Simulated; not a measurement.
# The antisite S_Cd in CdS (F-43m) at charge −2, part 2 of 2

Aim: the structure, spin and electronic states of S_Cd in CdS (F-43m) with charge −2. The model is a cell of 54 host atoms with 1 Cd taken out and 1 S put in.

Plane-wave PAW DFT, r2SCAN; relaxation and single points of a defect supercell at fixed charge in a uniform background.

So far: Set-up; Relaxation, r2SCAN.

### Step 2. Relaxation, r2SCAN (continued)

Level of this step: plane-wave PAW DFT, r2SCAN; relaxation of all atoms of a defect supercell at fixed charge in a uniform background; PAW set soft_1.

The steps of the relaxation:

| step | energy less that of the first step (eV) | largest force component (eV/Å) |
| --- | --- | --- |
| 1 | 0.0000 | 2.0837 |
| 2 | -1.2197 | 2.9450 |
| 3 | -2.0009 | 2.1091 |
| 4 | -2.5448 | 0.9929 |
| 5 | -2.8389 | 1.1837 |
| 6 | -3.1360 | 0.4521 |
| 7 | -3.3170 | 0.5099 |
| 8 | -3.4876 | 0.3197 |
| 9 | -3.6568 | 0.2208 |
| 10 | -3.7494 | 0.4413 |
| 11 | -3.8098 | 0.1039 |
| 12 | -3.8184 | 0.0682 |
| 13 | -3.8262 | 0.0672 |
| 14 | -3.8467 | 0.1013 |
| 15 | -3.8841 | 0.1718 |
| 16 | -3.9302 | 0.1308 |
| 17 | -3.9561 | 0.1488 |
| 18 | -3.9778 | 0.1680 |
| 19 | -4.0132 | 0.1042 |
| 20 | -3.9947 | 0.2498 |
| 21 | -4.0223 | 0.0168 |

Relaxation step 20 was tried and not accepted.

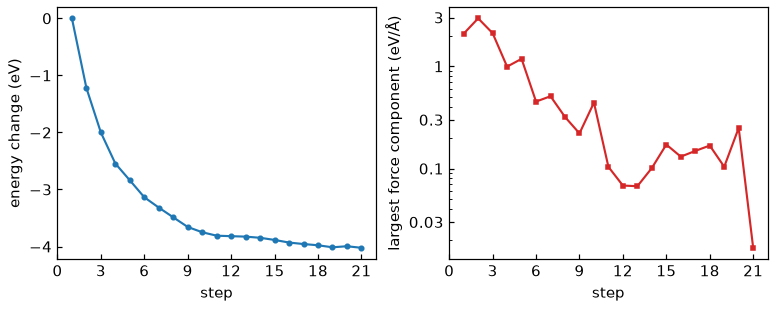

Energy and largest force along the relaxation.

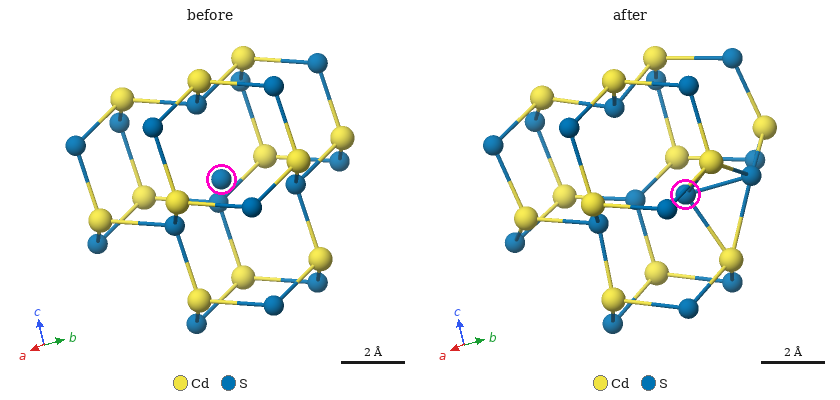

Before and after: the atoms that start within 5 Å of the centre. S47, which moves most, is ringed if it is among them.

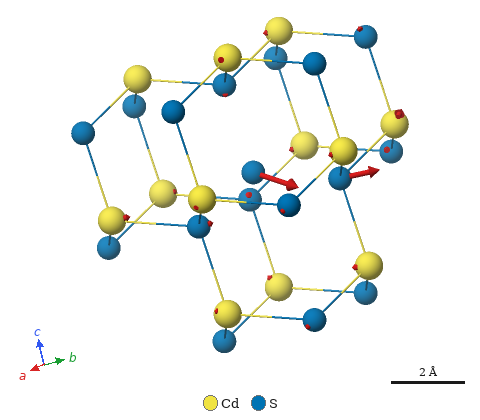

Displacements in the relaxation from the typed sites near the centre, scaled, the mean shift taken out; the longest in the cell stands for 1.88 Å.

The atoms that moved most (Å, from the sites as typed, ahead of the random displacement, the mean shift of all atoms taken out):

| atom | dx | dy | dz | length |
| --- | --- | --- | --- | --- |
| S47 | 0.784 | -0.793 | 1.515 | 1.881 |
| S28 | 0.885 | -0.838 | 0.265 | 1.247 |
| Cd35 | 0.193 | -0.214 | -0.414 | 0.505 |
| Cd5 | 0.198 | -0.203 | 0.051 | 0.288 |
| Cd51 | -0.141 | 0.171 | -0.050 | 0.227 |
| S40 | 0.144 | -0.163 | 0.006 | 0.217 |
| S16 | 0.136 | -0.121 | -0.111 | 0.213 |
| Cd21 | -0.075 | 0.179 | -0.068 | 0.205 |

The largest force component ends at 0.0168 eV/Å, within the tolerance of 0.02 eV/Å. The energy fell by 4.02 eV, counted from the randomly displaced start.

Neighbours of S47 at the end:

| atom | distance (Å) |
| --- | --- |
| S28 | 2.193 |
| Cd51 | 2.577 |
| Cd53 | 2.620 |
| S40 | 2.977 |
| S22 | 3.647 |
| S24 | 3.717 |
| S46 | 3.827 |
| S44 | 3.840 |
| Cd35 | 3.848 |

Among the atoms that came to bonding distance: S28–S47 2.19 Å (from 2.55).

### Step 3. Single point

The relaxed structure is kept and the sampling changed to a 2×2×2 shifted mesh. This run also reports how far each state near the gap is spread.

The sampling is now a 2×2×2 shifted mesh.

qm2.point/input.yaml

```yaml
crystal:
  checkpoint: "../qm2.relax_smeared.run"
  host: checkpoint
total_charge: -2
basis:
  ecutwfc: 500
  xc_grid: 2
hamiltonian:
  xc: r2scan
  pseudopotentials: { kind: paw, paw: { folder: soft_1 } }
kpoints:
  mp_grid: { grid: [2, 2, 2], shift: [0.5, 0.5, 0.5] }
scf:
  occupations: { method: fermi_dirac, width: 0.01 }
  max_iter: 100
output:
  forces: true
  eigenvalues: true
  charged_corrections:
    epsilon: 6.49
    static_epsilon: 10.34
    defect_position: [0.666667, 0.333333, 0.666667]
  eigenstates: { localisation: true }
  populations: true
checkpoint:
  read: "../qm2.relax_smeared.run"
  write: "../qm2.point.run"
  compress: false
  write_wavefunctions: false
  write_every: 100000
```

The run is started by

```sh
> dft run input.yaml --threads 5 --pin off --max-ram 37683MiB --backend cuda --events-out ev --progress --plain --runs-dir out
```

Numbers of over 12 decimals in the logs are rounded to 6 here.

What it wrote:

```text
[...]
crystal.checkpoint: the structure is that of <dir>, a `relax` run, at its step 21: its result, under r2scan at a charge of -2 e; 54 atoms read, 0 with a starting moment; crystal.structure_sha256 for this input is
[...]
GPU FFT provider: cuFFT
GPU libraries: cuBLAS 13.8.2, cuFFT 12.4.0, cuSOLVER 12.3.4
Crystal: 54 atoms, lattice volume = 1371.338 Å³
Basis set: ecut = 500 eV, 34717 PW (Γ), exchange–correlation on 192×192×192 points (8 copies of the dense FFT grid, shifted against one another)
Bands: 414, of which v1, the nominal top of the filled ones, is band 345 counted from 1 (344 counted from 0)
Symmetry: 1 space group operations
[...]
k-points: 4 of 8 (time reversal used)
[...]
Stability of the state it starts from, as read at its close in the unpolarized treatment: not read negative (Ritz values of 1 − χ₀K, real part plus size of imaginary part, from 0.99 to 1.1, by its mixing steps under no symmetry)
[...]
GPU buffer pool allocated for 884736 grid points (all kernels)
[...]
SCF iter   7: F=-240362.176539 eV  HF=-240362.176539 eV  |F-HF|=2.19e-8  |Δ(HF+E_count)|=   5.36e-8  Δρ=2.02e-6  dr2=7.07e-8  dr2_τ=4.50e-9  ethr=1.45e-11  ⟨swp⟩=11.2  Hψ=10108  notcnv=0
SCF 1 converged in 7 iterations: F = -240362.176539 eV  dr2 = 7.07e-8
[...]
SCF converged after 7 iterations
Free energy (F): -240362.176539 eV
[...]
Internal energy: -240362.176539 eV  (E = F + TS)
E sigma→0 (E₀):  -240362.176539 eV
Fermi energy:    7.584393 eV
[...]
--- Forces (eV/Å), atoms counted from 1 ---
  atom   1  Cd     0.02432993     0.01985811     0.02276635
  atom   2  S     -0.00937007    -0.03998367    -0.00661901
  [... 2 atoms left out ...]
  atom   5  Cd     0.02969250     0.01973435    -0.00247971
  [... 16 atoms left out ...]
  atom  22  S     -0.04012317    -0.04125179    -0.04059728
  [... 1 atom left out ...]
  atom  24  S     -0.01716025    -0.00641078     0.01402267
  [... 3 atoms left out ...]
  atom  28  S     -0.17709090     0.18034805     0.03946441
  [... 11 atoms left out ...]
  atom  40  S     -0.09717297     0.09391519    -0.01821704
  [... 2 atoms left out ...]
  atom  43  Cd     0.01260072     0.01311327     0.02409838
  [... 1 atom left out ...]
  atom  45  Cd     0.02991440     0.03483835     0.03257516
  [... 1 atom left out ...]
  atom  47  S      0.22714679    -0.16697596    -0.00034808
  [... 3 atoms left out ...]
  atom  51  Cd     0.01484004    -0.00513481     0.03605230
  [... 1 atom left out ...]
  atom  53  Cd    -0.00569965     0.01278225    -0.00024064
  [... 1 atom left out ...]
  max |Σ_I F_I| component: 2.17e-3 eV/Å
--- Charged-cell corrections in eV (Makov–Payne, q = -2.000 e, ε = 6.490 of the electrons, 10.340 with the ions) ---
[...]
E_corr1          = +1.153618  (monopole, q²α_M/2εL)
  F Makov-Payne    = n/a  (the rows are of the electrons' constant alone; dft place-levels tells what screens the charge)
[...]
--- Band table (eV) ---
[...]
[... further k-points left out ...]
--- Löwdin populations: 54 sites ---
  site symbol       q [e]
     0     Cd     18.7165
     1      S      7.1280
  [... 2 atoms left out ...]
     4     Cd     18.7196
  [... 16 atoms left out ...]
    21      S      7.0375
  [... 1 atom left out ...]
    23      S      7.0494
  [... 3 atoms left out ...]
    27      S      6.7028
  [... 11 atoms left out ...]
    39      S      7.0123
  [... 2 atoms left out ...]
    42     Cd     18.7238
  [... 1 atom left out ...]
    44     Cd     18.7257
  [... 1 atom left out ...]
    46      S      6.5445
  [... 3 atoms left out ...]
    50     Cd     18.6901
  [... 1 atom left out ...]
    52     Cd     18.6879
  [... 1 atom left out ...]
  spilling = 0.007455 (of n_electrons = 690.000000)
```

Elapsed: 14 s, on 1 × NVIDIA H100 80GB HBM3 with 5 threads of AMD EPYC 7R13 (Zen 3), shared host; peak memory 2.9 GiB; 46 s of CPU time.

Reading the cycles: dr2 is the Hartree energy of the density residual (eV), the measure of convergence; HF is the Harris–Foulkes estimate of the energy, which meets the free energy F at convergence.

Under r2SCAN at a 2×2×2 shifted mesh the largest force component on this structure is 0.23 eV/Å, so it isn't at rest in these settings.

States next to the filling edge at the first k-point, on the run's own zero (eigenstates.tsv). The participation number counts the atoms that a state is spread over, of 54; bands count from 0.

| spin | band | energy (eV) | occupation | participation | largest share on | share |
| --- | --- | --- | --- | --- | --- | --- |
| both | 339 | 5.881 | 2.00 | 24.8 | S40 | 0.10 |
| both | 340 | 5.987 | 2.00 | 11.4 | S22 | 0.26 |
| both | 341 | 6.089 | 2.00 | 22.8 | S22 | 0.13 |
| both | 342 | 6.261 | 2.00 | 9.5 | S24 | 0.27 |
| both | 343 | 6.740 | 2.00 | 3.8 | S47 | 0.37 |
| both | 344 | 6.868 | 2.00 | 4.2 | S47 | 0.38 |
| both | 345 | 8.196 | 0.00 | 51.2 | Cd33 | 0.03 |
| both | 346 | 9.341 | 0.00 | 47.2 | Cd17 | 0.03 |
| both | 347 | 9.642 | 0.00 | 39.4 | Cd21 | 0.07 |
| both | 348 | 9.689 | 0.00 | 40.3 | Cd3 | 0.05 |
| both | 349 | 9.715 | 0.00 | 43.7 | Cd21 | 0.04 |

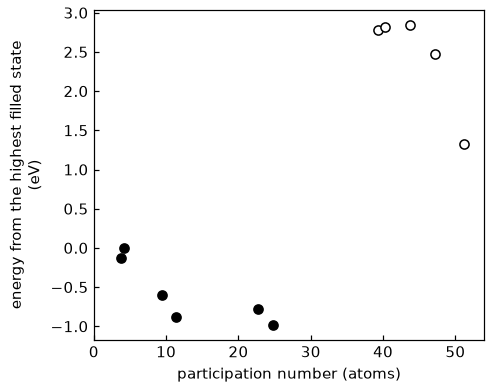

States next to the filling edge at the first k-point: energy against spread. Filled marks are occupied, open marks empty.

Under r2SCAN at the first k-point of a 2×2×2 shifted mesh, the highest filled state is spread over 4 of 54 atoms, and the lowest empty one, 1.33 eV above it, is spread over 51 of 54 atoms.

Valence electrons by atom (Löwdin), nearest atoms first, with the excess over far atoms of the same element, which can also hold differences between inequivalent host sites (the log counts sites from 0):

| atom | distance from the centre (Å) | electrons | excess |
| --- | --- | --- | --- |
| S47 | 1.88 | 6.545 | -0.579 |
| S22 | 2.36 | 7.037 | -0.086 |
| S40 | 2.37 | 7.012 | -0.111 |
| S24 | 2.42 | 7.049 | -0.074 |
| S28 | 3.72 | 6.703 | -0.420 |
| Cd5 | 3.87 | 18.720 | 0.004 |
| Cd51 | 4.00 | 18.690 | -0.025 |
| Cd53 | 4.04 | 18.688 | -0.027 |

From the caveats of place-levels on the r2SCAN run of this state at a 2×2×2 shifted mesh, each cut to its opening words:

- charge −2: it parts from the run at its places by a charge that spreads by about 2.6 Å along one vector (1.8 Å or more is wide), by its potential at epsilon 6.49, taken [...]
- charge −2: its alignment with the host at atomic sites is doubtful: a part of the defect, S at [0.5002, 0.6958, 0.5712], stands 3.72 Å off the defect's place or the [...]
- charge −2: its alignment with the host at atomic sites is doubtful: the mean over the far sites moves by +0.1287 eV from their farther parts to their nearer, more than [...]

### Step 4. What came out

| Property | Result |
| --- | --- |
| charge | −2 |
| total moment | none, the run has no spin polarisation |
| energy gained in the first finished relaxation of this state as set up | 4.02 eV, from the randomly displaced start |
| largest displacement from the ideal sites | 1.88 Å |
| neighbours of S47 | S 2.19, Cd 2.58, Cd 2.62, S 2.98, S 3.65, S 3.72 Å |
| move of S47 off its site | 1.88 Å |
| highest filled state at the first k-point | spread over 4 of 54 atoms |
| lowest empty state at the first k-point | 1.33 eV above it, spread over 51 of 54 atoms |

**Reading.** At charge −2 the cell relaxes by 4.02 eV from its start (a figure that depends in part on that start) in its first finished relaxation; after the last one (r2SCAN) atoms stand up to 1.88 Å from the ideal sites; at the first k-point the highest filled state is spread over 4 of 54 atoms and the lowest empty one lies 1.33 eV above it. place-levels (r2SCAN) holds charge −2 at 0 μB (lowest) and 2 μB (1.37 eV over the lowest), and puts (−1/−2) at 1.57 eV above the valence top, with a gap of 1.54 eV. The energy fell by 4.022 eV from the randomly displaced start; against the sites as typed, S47 ends farthest off, by 1.88 Å, once the mean shift is taken out. S47 ends 1.88 Å from where it was put, so the defect's name tells the start alone. Against a neutral run at the same places, place-levels reads the difference in charge as wide (2.56 Å where it is widest against the cell, wide from 1.76 Å); the carrier so read can be that of either run. Fixed occupations did not converge here, and a width of 0.01 eV did. Limits: r2SCAN makes the gap too small and tends to spread out bound carriers; spin–orbit coupling, which can matter with heavy atoms, is left out; force components of up to 0.23 eV/Å remain in a run at the final settings.

[Logs are printed without paths, hosts, clocks, repeated set-up lines and the standing remarks that a program may print on its own settings, such as how far it seeks lower states.]

[Hosts, paths, dates, database ids (printed as entryN), source tags and the programs' standing remarks are cut or masked in the printed files.]

[A defect's name tells the site on which it was built; relaxed atoms can leave that site.]

[For some hosts the program warned that the k-mesh of the response run may be too coarse for force constants and the static dielectric constant; such warnings are not shown here.]
